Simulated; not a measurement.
# How PbSe (Clausthalite) absorbs and reflects light

Aim: the dielectric function of PbSe (Clausthalite), and the optical constants that follow from it.

Main program and level: unnamed code; DFT, PBE, plane-wave PAW, default files, scalar-relativistic, independent-particle optical response without local fields.

**Measured values to reproduce.**

“Multiple valence bands convergence and strong phonon scattering lead to high thermoelectric performance in p-type PbSe” (2022, pmc:9296461) reports for PbSe, cubic rock salt, by infrared diffuse reflectance (undoped, melt-grown polycrystalline PbSe, 300 K): band gap (optical gap from Kubelka-Munk analysis) about 0.24 eV [optical gap from Kubelka-Munk diffuse reflectance of a polycrystalline sample …].

## Step 1: Set-up

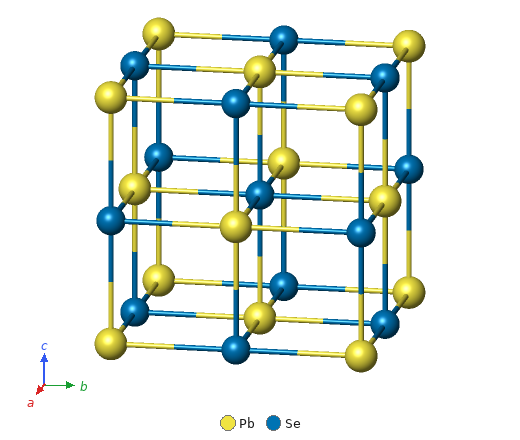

The starting structure, seen slightly off an axis (lead yellow, selenium blue). This picture shows the conventional cell, with its axes. Some periodic images of atoms are drawn too.

## Step 2: Ground state and bands

The self-consistent density comes first; it also tells whether there is a gap, which decides the occupations and the need for a Drude term.

This step: DFT, PBE, plane-wave PAW, default files, scalar-relativistic, ground state.

File input.yaml:

```yaml
crystal:
  lattice:
    - [0.0, 3.06065, 3.06065]
    - [3.06065, 0.0, 3.06065]
    - [3.06065, 3.06065, 0.0]
  atoms:
    - { symbol: Pb, position: [0.0, 0.0, 0.0] }
    - { symbol: Se, position: [0.5, 0.5, 0.5] }
kpoints:
  mp_grid: { grid: [6, 6, 6] }
  band_path:
    path:
      - [[0.0, 0.0, 0.0], [0.5, 0.0, 0.5], [0.5, 0.25, 0.75], [0.375, 0.375, 0.75], [0.0, 0.0, 0.0], [0.5, 0.5, 0.5], [0.625, 0.25, 0.625], [0.5, 0.25, 0.75], [0.5, 0.5, 0.5], [0.375, 0.375, 0.75]]
      - [[0.625, 0.25, 0.625], [0.5, 0.0, 0.5]]
    npoints: 6
scf:
  occupations: { method: fermi_dirac, width: 0.05 }
  n_extra_bands: 6
hamiltonian:
  xc: pbe
  pseudopotentials: { kind: paw }
output:
  forces: true
  stress: true
  populations: true
  write_bands: true
  write_density: true
  write_potential: true
  elf: true
  volumetric_format: npy
```

The run is started by

```bash
$ dft run input.yaml --threads 4 --pin off --max-ram 8192MiB --backend cpu --events-out ev --progress --plain --runs-dir out
```

Numbers of over 12 decimals in the logs are rounded to 6 here.

Log:

```text
scf.n_extra_bands = 6 over 15 filled bands (N_el = 30.0): the run solves 21 bands
Engine: dft, x86_64-unknown-linux-gnu
Pseudopotentials: kind: paw
Pseudopotential: Pb, paw, valence charge 14, recommended cutoff 420 eV (normal), Pb.paw
Pseudopotential: Se, paw, valence charge 16, recommended cutoff 420 eV (normal), Se.paw
Functional definition: PBE
  parameter kappa = 0.804
  parameter beta = 0.066725
  exchange = pbe_x(kappa = kappa, mu = beta*pi^2/3)
  correlation = pbe_c(beta = beta)
Crystal: 2 atoms, lattice volume = 57.342 Å³
Basis set: ecut = 420 eV, 1139 PW (Γ), exchange–correlation on 60×60×60 points (8 copies of the dense FFT grid, shifted against one another)
Bands: 21, of which v1, the nominal top of the filled ones, is band 15 counted from 1 (14 counted from 0)
Symmetry: 48 space group operations
Space group: Fm-3m (ITA 225), of the structure as read, at distance tolerance 3.9e-5 Å
k-points: 16 of 216
Non-local potential: Pb, projectors of the file, l = 0: 2, l = 1: 2, l = 2: 2, l = 3: 2
Non-local potential: Se, projectors of the file, l = 0: 2, l = 1: 2, l = 2: 3, l = 3: 1
PAW form: soft (Blöchl's): semilocal exchange-correlation on the pseudo side does not see the compensation charge
PAW one-centre angular grid: Pb, 590 points (default); XC on 64 Gauss nodes
PAW one-centre angular grid: Se, 590 points (default); XC on 64 Gauss nodes
Initial density: superposition of atomic densities (neutral atoms: chi_scale 0, normalization atom), corrected by the library's trained network
Initial wavefunctions: pseudopotential atomic-orbital guess
Functional: x = pbe(κ = 0.804, μ = 0.219515), c = pbe(β = 0.066725)
SCF iter   1: F=—  HF=-17376.607152 eV  |F-HF|=—  |Δ(HF+E_count)|=         —  Δρ=5.32e-4  dr2=1.64e-4  ethr=1.77e-3  ⟨swp⟩=6.3  Hψ=1666  notcnv=0  defer=1
preconditioner: auto → none  [insulator: Δε(μ)=0.288 eV  Ē_g=17.144 eV  σ=0.050 eV  W_gap=0.89  n_scr=14 (ndim 8)  ℏωp=21.9 eV  f_vac=0.019  D(μ)=0.07/eV (n_scr^D=0)  ε∞_Penn≈2.6]
SCF iter   2: F=—  HF=-17376.606185 eV  |F-HF|=—  |Δ(HF+E_count)|=   9.66e-4  Δρ=3.84e-4  dr2=5.77e-5  ethr=5.46e-7  ⟨swp⟩=2.4  Hψ=718  notcnv=0  defer=4
SCF iter   3: F=—  HF=-17376.606178 eV  |F-HF|=—  |Δ(HF+E_count)|=   6.87e-6  Δρ=2.04e-4  dr2=1.18e-5  ethr=1.92e-7  ⟨swp⟩=2.1  Hψ=439  notcnv=0  defer=4
SCF iter   4: F=—  HF=-17376.606198 eV  |F-HF|=—  |Δ(HF+E_count)|=   2.00e-5  Δρ=5.19e-5  dr2=1.95e-6  ethr=3.92e-8  ⟨swp⟩=2.0  Hψ=550  notcnv=0  defer=4
SCF iter   5: F=—  HF=-17376.606198 eV  |F-HF|=—  |Δ(HF+E_count)|=   2.77e-7  Δρ=3.45e-5  dr2=8.95e-7  ethr=6.50e-9  ⟨swp⟩=2.1  Hψ=385  notcnv=0  defer=4
SCF iter   6: F=—  HF=-17376.606197 eV  |F-HF|=—  |Δ(HF+E_count)|=   3.85e-7  Δρ=1.58e-5  dr2=1.84e-7  ethr=2.98e-9  ⟨swp⟩=2.0  Hψ=409  notcnv=0  defer=4
SCF iter   7: F=-17376.606197 eV  HF=-17376.606197 eV  |F-HF|=4.74e-8  |Δ(HF+E_count)|=   8.99e-8  Δρ=7.36e-6  dr2=3.91e-8  ethr=3.33e-10  ⟨swp⟩=11.1  Hψ=2095  notcnv=0
SCF 1 converged in 7 iterations: F = -17376.606197 eV  dr2 = 3.91e-8
  greatest PAW one-centre occupation: 1.000 electrons in one spin orbital (limit 2), on the Se atom at site 1 (counted from 0), in its partial waves of l = 2
NSCF: frozen V_eff on 62 k-points
SCF converged after 7 iterations
Free energy (F): -17376.606197 eV
Harris-Foulkes:  -17376.606197 eV  (|F-HF|=4.74e-8)
Internal energy: -17376.605427 eV  (E = F + TS)
E sigma→0 (E₀):  -17376.605812 eV
Entropy (-TS):   -0.000771 eV (-0.385 meV/atom)
Fermi energy:    9.175156 eV
--- Per-component energies (eV) ---
  E_band       = -425.203449
  E_kinetic    = 406.243156
  E_local      = -3527.422124  (includes V_loc(G=0)·N_el)
  E_nonlocal   = -245.928278
  E_hartree    = 1642.731471
  E_xc         = -325.827515
  E_vxc        = -231.542543  (∫ρ·V_xc dr)
  E_paw        = -12314.694377  (= ΣΔE_a)
  E_vpaw       = -112.005079  (= ΣTr[D̂ρ^β])
  E_aug_tail   = -0.000502  (compensation charges beyond the density's cutoff)
  E_ewald      = -3011.707258
  E_smearing   = -0.000771  (= −TS)
  E_closure    = 0.000000  (closes the sum)
  Σ components = -17376.606197   (vs F -17376.606197, Δ=0.00e0)
--- Forces (eV/Å), atoms counted from 1 ---
  atom   1  Pb    -0.00000000     0.00000000    -0.00000000
  atom   2  Se     0.00000000    -0.00000000     0.00000000
  max |Σ_I F_I| component: 2.28e-30 eV/Å
--- Stress (GPa, compression-positive) ---
        2.367378      -0.000000      -0.000000
        0.000000       2.367378      -0.000000
        0.000000       0.000000       2.367378
  P = ⅓ Tr σ = 2.3674 GPa (23.674 kbar)
--- Band table (eV; the first three rows and the last of 16) ---
  k-point 0: bands = [... 11 lower, 2.7316, 7.1445, 7.1445, 7.1445, 13.7410, 13.7410, 13.7410, 15.5499, ... 2 higher]
  k-point 1: bands = [... 11 lower, 2.0733, 7.2173, 7.2173, 7.5978, 12.1609, 12.6900, 12.6900, 15.3517, ... 2 higher]
  k-point 2: bands = [... 11 lower, 0.8659, 7.4138, 7.4138, 8.3560, 10.3722, 11.3102, 11.3102, 16.1180, ... 2 higher]
  k-point 15: bands = [... 11 lower, 1.1593, 4.3983, 5.2494, 7.3916, 11.9834, 13.4044, 14.5154, 15.5841, ... 2 higher]
--- Löwdin populations: 2 sites ---
  site symbol       q [e]
     0     Pb     13.5623
     1     Se     16.3833
  spilling = 0.001816 (of n_electrons = 30.000000)
```

Elapsed: 6.2 s, on 4 threads of Intel Xeon Platinum 8259CL at 2.50GHz (Skylake/Cascade Lake), shared host; peak memory 0.57 GiB.

This step gave:

```
free energy                  : -17376.6062 eV
Fermi energy                 : 9.175 eV
gap by band count            : 0.2878 eV
electrons                    : 30
symmetry operations          : 48
pressure                     : 2.367 GPa
volume                       : 57.34 Å³
gap on the path              : 0.2878 eV
least direct gap on the path : 0.2878 eV
```

There is a gap, 0.29 eV on the path, so no carriers' term is needed. The cell is left with a pressure of 2.4 GPa, as it stands unrelaxed at this level.

The electronic bands at the labelled points (eV, zero at the Fermi level; v1 is the highest filled band, c1 the lowest empty one):

| point | v4 | v3 | v2 | v1 | c1 | c2 | c3 | c4 |
| --- | --- | --- | --- | --- | --- | --- | --- | --- |
| Γ | -6.44 | -2.03 | -2.03 | -2.03 | 4.57 | 4.57 | 4.57 | 6.38 |
| X | -7.52 | -5.13 | -3.38 | -3.38 | 3.55 | 5.46 | 5.46 | 5.90 |
| W | -8.15 | -4.38 | -4.38 | -0.94 | 1.74 | 4.80 | 4.80 | 7.58 |
| K | -8.18 | -4.73 | -2.88 | -2.54 | 3.24 | 3.87 | 5.29 | 5.68 |
| Γ | -6.44 | -2.03 | -2.03 | -2.03 | 4.57 | 4.57 | 4.57 | 6.38 |
| L | -8.94 | -1.62 | -1.62 | -0.14 | 0.14 | 1.55 | 1.55 | 8.40 |
| U | -8.18 | -4.73 | -2.88 | -2.54 | 3.24 | 3.87 | 5.29 | 5.68 |
| W | -8.15 | -4.38 | -4.38 | -0.94 | 1.74 | 4.80 | 4.80 | 7.58 |
| L | -8.94 | -1.62 | -1.62 | -0.14 | 0.14 | 1.55 | 1.55 | 8.40 |
| K | -8.18 | -4.73 | -2.88 | -2.54 | 3.24 | 3.87 | 5.29 | 5.68 |
| jump to U | -8.18 | -4.73 | -2.88 | -2.54 | 3.24 | 3.87 | 5.29 | 5.68 |
| X | -7.52 | -5.13 | -3.38 | -3.38 | 3.55 | 5.46 | 5.46 | 5.90 |

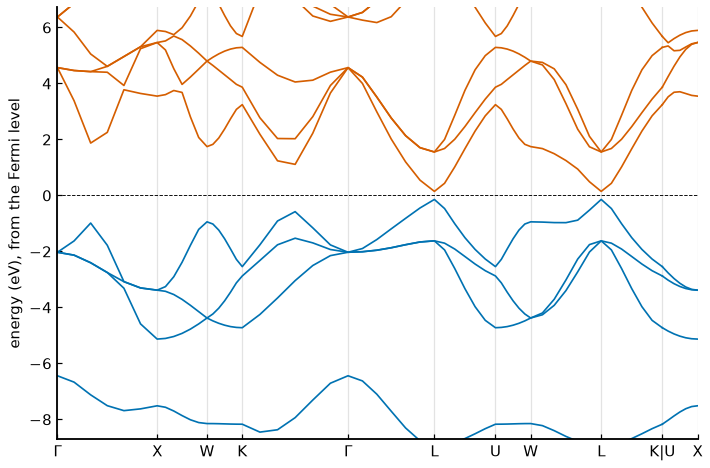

Electronic bands along the path; lines of filled and empty bands in two colours.

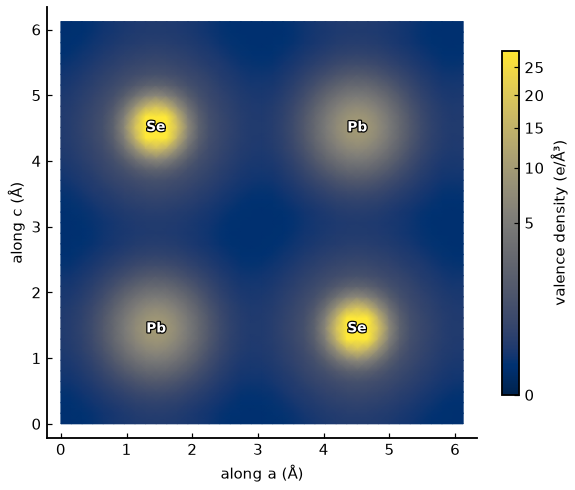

Valence density in the ac plane of the conventional cell at fractional y = 0.000, with atoms of Pb and Se within 0.2 Å of it. It is the smooth field of the valence electrons, not physical close to the nuclei. The map starts off the cell's origin, so that atoms lie inside it. The colour scale is stretched toward low values.

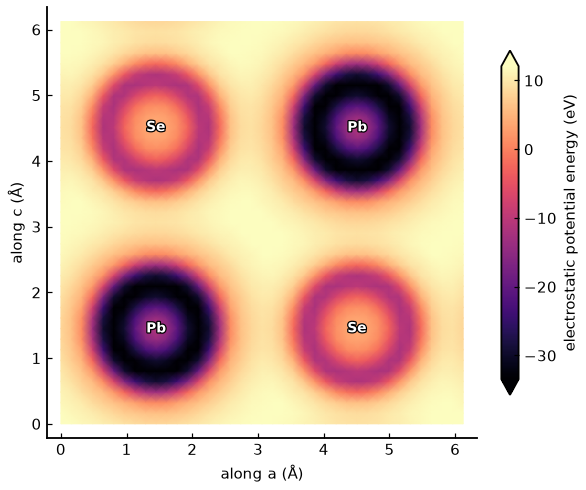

Electrostatic potential energy in the ac plane of the conventional cell at fractional y = 0.000, with atoms of Pb and Se within 0.2 Å of it. With pseudopotentials it is smooth inside the atoms' cores, unlike the true potential. The map starts off the cell's origin, so that atoms lie inside it.

## Step 3: Spectrum

The spectrum is a sum over vertical transitions between filled and empty bands at the fixed density, so many empty bands are needed.

This step: DFT, PBE, plane-wave PAW, default files, scalar-relativistic, independent-particle optical response without local fields.

input.yaml, the sections that differ from step 2:

```yaml
kpoints:
  mp_grid: { grid: [6, 6, 6] }
scf:
  occupations: { method: gaussian, width: 0.02 }
output:
  optics:
    e_range: [0, 20]
    de: 0.05
    sigma: 0.1
    nscf_kmesh: { grid: [8, 8, 8] }
    bands: { spectra_wanted_up_to: 20 }
# crystal, hamiltonian: as in step 2
```

Log:

```text
[...]
Crystal: 2 atoms, lattice volume = 57.342 Å³
Basis set: ecut = 420 eV, 1139 PW (Γ)
Bands: 19, of which v1, the nominal top of the filled ones, is band 15 counted from 1 (14 counted from 0)
Symmetry: 48 space group operations
[...]
k-points: 16 of 216
[...]
SCF iter   1: F=—  HF=-17376.606730 eV  |F-HF|=—  |Δ(HF+E_count)|=         —  Δρ=5.33e-4  dr2=1.50e-4  ethr=1.77e-3  ⟨swp⟩=6.2  Hψ=1462  notcnv=0
[...]
SCF iter  10: F=-17376.605996 eV  HF=-17376.605996 eV  |F-HF|=1.46e-11  |Δ(HF+E_count)|=  7.28e-11  Δρ=6.63e-9  dr2=3.43e-14  ethr=1.00e-12  ⟨swp⟩=1.3  Hψ=1016  notcnv=0
SCF 1 converged in 10 iterations: F = -17376.605996 eV  dr2 = 3.43e-14
[...]
NSCF: frozen V_eff on 29 k-points
output.optics: what the bands over the 45 summed would add to eps1, eps2 and the energy-loss function is held between a lower and an upper bound (6 Lanczos steps). eps1, eps2 and their loss function (loss_summed_bands) are given on every row as the summed bands alone make them. Along an axis, on a row where the two bounds hold the loss function to about 1 % of the greater of itself and 0.5 % of |1/eps|, its cell (loss_completed) is given, with the completed eps1 and eps2 that it is formed of (a cell that is left empty reads nan in the table and null in the record). The two bounds hold it so along every axis on all 401 rows up to 20.000 eV. [rest of the remark cut]
SCF converged after 10 iterations
Free energy (F): -17376.605996 eV
[...]
Internal energy: -17376.605996 eV  (E = F + TS)
E sigma→0 (E₀):  -17376.605996 eV
Fermi energy:    9.175880 eV
[...]
--- Band table (eV; the first three rows and the last of 16) ---
  k-point 0: bands = [... 11 lower, 2.7323, 7.1455, 7.1455, 7.1455, 13.7415, 13.7415, 13.7415, 15.5503]
  k-point 1: bands = [... 11 lower, 2.0739, 7.2183, 7.2183, 7.5988, 12.1615, 12.6904, 12.6904, 15.3522]
  k-point 2: bands = [... 11 lower, 0.8664, 7.4148, 7.4148, 8.3569, 10.3728, 11.3106, 11.3106, 16.1187]
  k-point 15: bands = [... 11 lower, 1.1596, 4.3990, 5.2502, 7.3925, 11.9840, 13.4052, 14.5164, 15.5846]
```

Elapsed: 13 s, on 4 threads; peak memory 0.92 GiB; 49 s of CPU time.

Read-outs, printed or worked out from the files:

| Property | Result |
| --- | --- |
| electronic dielectric constant ε∞, mean over x, y and z (by symmetry where fewer were run) | 22.89 |
| absorption onset, first axis (α over 10⁴ cm⁻¹, or the direct gap if that lies higher) | 0.5395 eV |
| main peak of Im epsilon, first axis | 2.546 eV |
| centre of weight of the strongest loss peak in the window | 14.91 eV |
| photocurrent from vertical transitions in a film 500 nm thick on a perfect mirror (two passes), AM1.5G, no front reflection, all carriers collected | 64.38 mA/cm² |
| least direct gap on the mesh | 0.2874 eV |
| bands summed | 45 |
| spectra valid up to | 29.50 eV |
| program's estimate of the k-sum error in Im epsilon | 0.1 % |
| electrons in the f-sum | 19.56 |

The Im ε, any direction has structure finer than the step of the table below, so its rows give means over 1 eV, whole bins alone (the curve runs from 0 to 20 eV). Peaks (eV: height): 2.5: 53.0.

The Im ε, any direction by photon energy; means over each step:

| photon energy (eV) | Im ε, any direction |
| --- | --- |
| 1 | 4.90 |
| 2 | 27.5 |
| 3 | 29.3 |
| 4 | 8.74 |
| 5 | 3.56 |
| 6 | 2.59 |
| 7 | 3.11 |
| 8 | 3.79 |
| 9 | 2.42 |
| 10 | 2.04 |
| 11 | 1.53 |
| 12 | 1.16 |
| 13 | 0.812 |
| 14 | 0.463 |
| 15 | 0.345 |
| 16 | 0.323 |
| 17 | 0.310 |
| 18 | 0.503 |
| 19 | 0.623 |

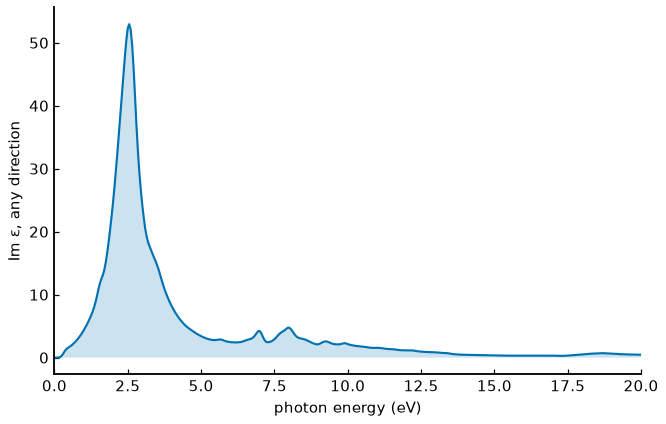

Im ε, any direction, plotted against photon energy.

Re ε, any direction against photon energy:

| photon energy (eV) | Re ε, any direction |
| --- | --- |
| 0 | 22.9 |
| 2 | 34.3 |
| 4 | -9.13 |
| 6 | -1.49 |
| 8 | -0.955 |
| 10 | -1.11 |
| 12 | -0.658 |
| 14 | -0.239 |
| 16 | 0.323 |
| 18 | 0.763 |
| 20 | 0.537 |

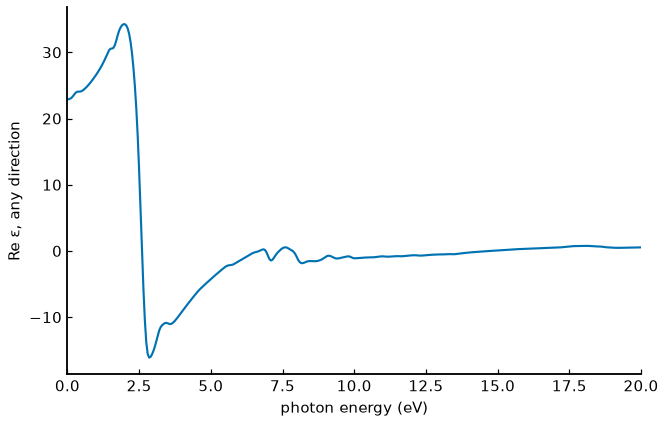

Re ε, any direction, plotted against photon energy.

(Part 1 of 2 ends here.)

[Logs are printed without paths, hosts, clocks, repeated set-up lines and the standing remarks that a program may print on its own settings, such as how far it seeks lower states.]

[Hosts, paths, dates, database ids (printed as entryN), source tags and the programs' standing remarks are cut or masked in the printed files.]
